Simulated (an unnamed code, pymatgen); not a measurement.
# Which functional gets the lattice constants of LaMg right?

LaMg, cubic, space group Pm3̄m (No. 221), a = 3.960 Å, as measured (Journal de Physique 46, 621 (1985)). The cell and the atoms were relaxed at zero pressure with six functionals in the unnamed code.

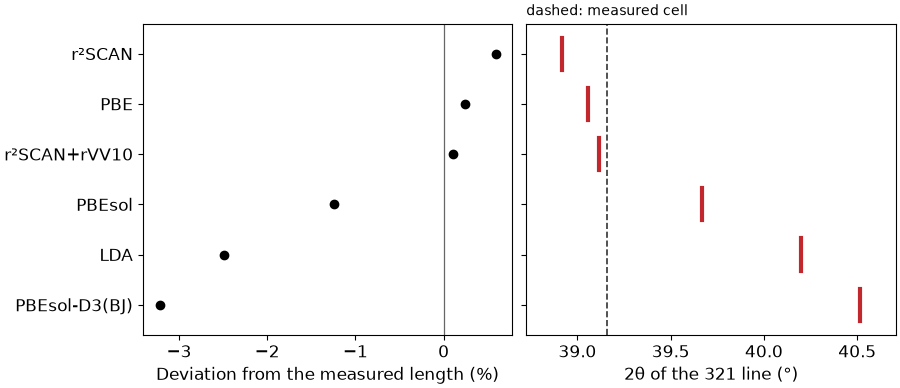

r²SCAN+rVV10 comes closest to the measured volume (+0.3 %); PBEsol-D3(BJ) gives the smallest cell (−9.4 %) and r²SCAN the largest (+1.8 %). LDA, PBEsol and PBE follow in their usual order: LDA binds most strongly, PBE least. The dispersion correction in PBEsol-D3(BJ) makes the cell's volume 5.9 % smaller than with PBEsol alone. In a powder pattern that matters: with Mo Kα₁ radiation (0.7093 Å) the (321) line stands at 39.16° for the measured cell and between 38.92° and 40.52° for the computed ones, a smaller cell giving the larger angle. The computed cells leave out thermal expansion and zero-point motion, which usually make a real cell slightly larger; the temperature of the measurement isn't recorded.

| functional | a (Å) | volume (%) |
| --- | --- | --- |
| measured | 3.960 |  |
| PBEsol-D3(BJ) | 3.833 | −9.4 |
| LDA | 3.861 | −7.3 |
| PBEsol | 3.911 | −3.7 |
| r²SCAN+rVV10 | 3.964 | +0.3 |
| PBE | 3.970 | +0.7 |
| r²SCAN | 3.983 | +1.8 |

Wall times of the underlying runs (LaMg), all on 3 threads of Intel Xeon at 2.80GHz (Skylake/Cascade Lake), shared host:

| program | run | level | atoms | k-mesh | cutoff | wall time |
| --- | --- | --- | --- | --- | --- | --- |
| pymatgen | X-ray powder pattern | – | – | – | – | 3 s |
| unnamed code | cell relaxation | PBEsol | 2 | 8×8×8 | 420 eV | 7.8 s |
| unnamed code | cell relaxation | PBE | 2 | 8×8×8 | 420 eV | 7.2 s |
| unnamed code | cell relaxation | LDA | 2 | 8×8×8 | 420 eV | 9.1 s |
| unnamed code | cell relaxation | r2SCAN | 2 | 8×8×8 | 500 eV | 28 s |
| unnamed code | cell relaxation | r2SCAN+rVV10 | 2 | 8×8×8 | 500 eV | 39 s |
| unnamed code | cell relaxation | PBEsol-D3(BJ) | 2 | 8×8×8 | 420 eV | 12 s |
